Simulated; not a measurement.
# Heat capacity of K from its phonons

K, cubic, space group Im3̄m (No. 229); a = 5.213 Å. The phonons behind the curve were computed with PBEsol by density-functional perturbation theory on 4 × 4 × 4 wavevectors, at the computed lattice constants.

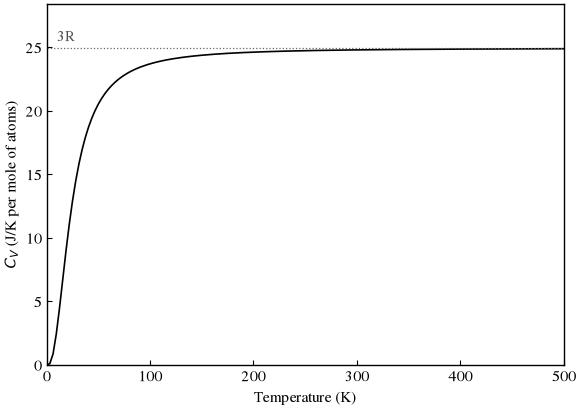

At 300 K the heat capacity is 24.8 J/K per mole of atoms, 99 % of the classical 3R = 24.9. Half of 3R is reached at 24 K and 90 % at 69 K. The highest phonon frequency is 79 cm⁻¹, which corresponds to 114 K: far below that temperature the stiffest modes are hardly excited. The calculation is harmonic and at constant volume, so a measured heat capacity at constant pressure lies somewhat higher at high temperature.

Cost of the run (DFPT phonons, PBEsol, K, 1 atom, k-mesh 16×16×16, cutoff 420 eV, q-mesh 4×4×4): 3.3 min of wall time on 4 threads of Arm Neoverse V1, shared host.
